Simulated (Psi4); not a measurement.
**M06-L/def2-SVPD run of CH2Br2 (dibromomethane)**

What is the vertical ionisation energy of CH2Br2 (dibromomethane) at M06-L/def2-SVPD? 

The calculation is run with Psi4 1.11.

2 further runs of the same task are left out: 2 set aside as unsound or not needed. Runs told in other sessions of the task aren't counted.

**Experimental background.**

NIST CCCBDB quotes, for the gas: dipole moment 1.43 D.

How close the calculation comes is told below.

**1. The molecule**

CH2Br2 has 5 atoms, charge 0, and is taken as a singlet. As SMILES, `BrCBr`. The shape is that of a PBE0-D4/def2-TZVP optimisation.

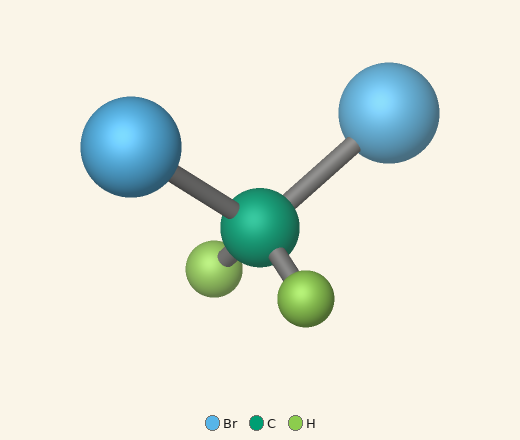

The structure, seen from a chosen angle (bromine blue, carbon teal, hydrogen green).

**2. Energy and gradient at M06-L/def2-SVPD**

job.py

```python
import psi4

psi4.set_memory(2200000000)
psi4.set_num_threads(1)
psi4.core.set_output_file('output.dat', False)

m = psi4.geometry("""
0 1
Br
C 1 1.922175
Br 2 1.922092 1 113.76819
H 2 1.083829 3 107.77884 1 119.4386
H 2 1.083826 4 112.05163 3 -118.41518
symmetry c1
""")

psi4.set_options({
    'puream': True,
    'e_convergence': 1e-09,
    'd_convergence': 1e-08,
    'scf_type': 'pk',
    'dft_radial_points': 99,
    'dft_spherical_points': 590,
})

e_tot, wfn = psi4.gradient("m06-l/def2-SVPD", molecule=m, return_wfn=True)
psi4.oeprop(wfn, "QUADRUPOLE", "DIPOLE", "MULLIKEN_CHARGES")
print('gradient / Eh bohr^-1')
print(e_tot.np.round(6))
print(f'energy = {wfn.energy():.10f} Eh')
for k, v in sorted(psi4.core.scalar_variables().items()):
    print(f'{k:45s} {v:18.10f}')
```

Started as:

```sh
$ python job.py
```

output.dat:

```text
[...]
  Running in c1 symmetry.
[...]
  Nuclear repulsion =  353.005302791344604
[...]
  Multiplicity = 1
[...]
  Nalpha       = 39
  Nbeta        = 39
[...]
    Number of basis functions: 118
[...]
   @RKS iter   1: -5186.14290342319237   -2.38521e+00   1.68332e-02 DIIS/ADIIS
[...]
   @RKS iter  11: -5186.77104998885534   -2.27374e-11   5.77601e-09 DIIS
[...]
  @RKS Final Energy: -5186.77104998885534
   => Energetics <=
    Nuclear Repulsion Energy =            353.0053027913446044
    One-Electron Energy =               -7920.6969222815569083
    Two-Electron Energy =                2569.6161775555524400
    DFT Exchange-Correlation Energy =    -188.6956080541961285
    Empirical Dispersion Energy =           0.0000000000000000
    VV10 Nonlocal Energy =                  0.0000000000000000
    Total Energy =                      -5186.7710499888553386
[...]
  -Total Gradient:
     Atom            X                  Y                   Z
    ------   -----------------  -----------------  -----------------
       1       -0.000000227138    -0.000917342158     0.003574349146
       2        0.000002141201     0.006305949721     0.004136735605
       3       -0.000000046782     0.002916911688    -0.002288705077
       4        0.004010912217    -0.004060681934    -0.002651358074
       5       -0.004012779290    -0.004061685152    -0.002651645504
[...]
 Multipole Moments:
 ------------------------------------------------------------------------------------
     Multipole            Electronic (a.u.)      Nuclear  (a.u.)        Total (a.u.)
 ------------------------------------------------------------------------------------
 L = 1.  Multiply by 2.5417464519 to convert [e a0] to [Debye]
 Dipole X            :          0.0000059           -0.0000071           -0.0000012
 Dipole Y            :         -3.3107589            3.7637931            0.4530342
 Dipole Z            :         -2.1594390            2.4550715            0.2956325
 Magnitude           :                                                    0.5409608
 L = 2.  Multiply by 1.3450342976 to convert [e a0^2] to [Debye ang]
 Quadrupole XX       :        -38.0806214            5.7697943          -32.3108271
 Quadrupole XY       :          0.0000242           -0.0000252           -0.0000010
[...]
  Mulliken Charges: (a.u.)
   Center  Symbol    Alpha    Beta     Spin     Total
       1    BR    17.57409 17.57409  0.00000 -0.14817
       2     C     3.05478  3.05478  0.00000 -0.10956
       3    BR    17.57408 17.57408  0.00000 -0.14815
       4     H     0.39853  0.39853  0.00000  0.20295
       5     H     0.39853  0.39853  0.00000  0.20294
   Total alpha = 39.00000, Total beta = 39.00000, Total charge = -0.00000
```

The script printed:

```text
gradient / Eh bohr^-1
[[-0.000e+00 -9.170e-04  3.574e-03]
 [ 2.000e-06  6.306e-03  4.137e-03]
 [-0.000e+00  2.917e-03 -2.289e-03]
 [ 4.011e-03 -4.061e-03 -2.651e-03]
 [-4.013e-03 -4.062e-03 -2.652e-03]]
energy = -5186.7710499889 Eh
CURRENT ENERGY                                  -5186.7710499889
CURRENT REFERENCE ENERGY                        -5186.7710499889
DD SOLVATION ENERGY                                 0.0000000000
DFT FUNCTIONAL TOTAL ENERGY                     -5186.7710499889
DFT TOTAL ENERGY                                -5186.7710499889
DFT VV10 ENERGY                                     0.0000000000
DFT XC ENERGY                                    -188.6956080542
GRID ELECTRONS ALPHA                               39.0000001362
GRID ELECTRONS BETA                                39.0000001362
GRID ELECTRONS TOTAL                               78.0000002723
NUCLEAR REPULSION ENERGY                          353.0053027913
ONE-ELECTRON ENERGY                             -7920.6969222816
PCM POLARIZATION ENERGY                             0.0000000000
PE ENERGY                                           0.0000000000
SCF ITERATION ENERGY                            -5186.7710499889
SCF ITERATIONS                                     11.0000000000
SCF TOTAL ENERGY                                -5186.7710499889
TWO-ELECTRON ENERGY                              2569.6161775556
XC GRID RADIAL POINTS                              99.0000000000
XC GRID SPHERICAL POINTS                          590.0000000000
XC GRID TOTAL POINTS                           279713.0000000000
```

Wall time 61 s (1 thread of Intel Xeon Platinum 8375C at 2.90GHz (Ice Lake), shared host); peak memory 0.68 GiB.

**3. The doublet cation, same level**

input.in

```
memory 2.2 GB

molecule molecule1 {
  1 2
  Br    -1.10051980    -1.65037341     2.83519390
  C     -0.19851573     0.23445832    -0.13600359
  Br     3.04907310    -0.65033035    -1.50106615
  H     -0.14329793     2.21725346     0.37424136
  H     -1.60673964    -0.15098912    -1.57238442
  units au
  symmetry c1
  no_reorient
  no_com
}

set {
  basis                def2-SVPD
  reference            uks
  puream               true
  e_convergence        1e-09
  d_convergence        1e-08
  scf_type             pk
  dft_radial_points    99
  dft_spherical_points 590
  maxiter              100
}

energy_value, wavefunction = gradient('m06-l', return_wfn=True)
print_variables()
```

Started as:

```sh
$ psi4 -i input.in -o input.out -n 1
```

input.out, cut to the lines that bear on the results:

```text
[...]
  Running in c1 symmetry.
[...]
  Nuclear repulsion =  353.005280983519356
[...]
  Multiplicity = 2
[...]
  Nalpha       = 39
  Nbeta        = 38
[...]
    Number of basis functions: 118
[...]
   @UKS iter   1: -5185.88230585358815   -2.12461e+00   1.61788e-02 DIIS/ADIIS
[...]
   @UKS iter  13: -5186.39822017299048   -1.36424e-11   8.94247e-09 DIIS
[...]
   @S^2 Observed:                7.550146182E-01
[...]
  @UKS Final Energy: -5186.39822017299048
   => Energetics <=
    Nuclear Repulsion Energy =            353.0052809835193557
    One-Electron Energy =               -7900.2088847299864938
    Two-Electron Energy =                2549.1752089687106491
    DFT Exchange-Correlation Energy =    -188.3698253952343009
    Empirical Dispersion Energy =           0.0000000000000000
    VV10 Nonlocal Energy =                  0.0000000000000000
    Total Energy =                      -5186.3982201729904773
  UHF NO Occupations:
  HONO-2 :   37  A 1.9996269
  HONO-1 :   38  A 1.9984242
[...]
 Multipole Moments:
 ------------------------------------------------------------------------------------
     Multipole            Electronic (a.u.)      Nuclear  (a.u.)        Total (a.u.)
 ------------------------------------------------------------------------------------
 L = 1.  Multiply by 2.5417464519 to convert [e a0] to [Debye]
 Dipole X            :        -64.8122111           65.2582335            0.4460225
 Dipole Y            :         76.5249946          -77.0516173           -0.5266227
 Dipole Z            :        -44.3749331           44.6803067            0.3053735
 Magnitude           :                                                    0.7546658
[...]
  -Total Gradient:
     Atom            X                  Y                   Z
    ------   -----------------  -----------------  -----------------
       1       -0.013311793822     0.006880798810     0.001636821540
       2        0.009016307094    -0.010631419578     0.006152284567
       3       -0.000893933738     0.009879641517    -0.011347367010
       4        0.000008600176    -0.007085146782    -0.001622843609
       5        0.005063873014     0.001094145742     0.005101108350
[...]
```

It took 95 s on 1 thread of Intel Xeon Platinum 8375C at 2.90GHz (Ice Lake), shared host; peak memory 0.69 GiB.

**4. Outcome**

Level: M06-L/def2-SVPD.

| quantity | value |
| --- | --- |
| singlet CH2Br2: total energy | -5186.77105 Eh |
| singlet CH2Br2: dipole moment | 1.37 D |
| singlet CH2Br2: HOMO energy | -7.21 eV |
| singlet CH2Br2: LUMO energy | -1.73 eV |
| singlet CH2Br2: HOMO–LUMO gap | 5.48 eV |
| singlet CH2Br2: largest force on an atom | 0.388 eV/Å |
| doublet cation: total energy | -5186.39822 Eh |
| doublet cation: HOMO energy (highest over α and β) | -13.45 eV |
| doublet cation: LUMO energy (lowest over α and β) | -13.20 eV |
| doublet cation: ⟨S²⟩ | 0.755 |
| doublet cation: largest force on an atom | 0.784 eV/Å |
| vertical ionisation energy (to the doublet cation) | 10.145 eV |

The vertical ionisation energy comes to 10.15 eV (979 kJ/mol). The largest force (singlet CH2Br2) is 0.39 eV/Å: the shape isn't a stationary point for this species at this level. −ε(HOMO) before ionisation, 7.21 eV, is 2.94 eV below this ionisation energy. Mulliken charges (singlet CH2Br2) run from -0.15 on Br1 to +0.20 on H4; in a basis this large or diffuse they mean little. At M06-L/def2-SVPD: Experiment gives 1.43 D for the dipole moment (NIST CCCBDB), so the computed value is 0.06 D (4 %) too low. With no_com the log's rotational constants are taken about the origin, not the centre of mass, so they aren't the molecule's.
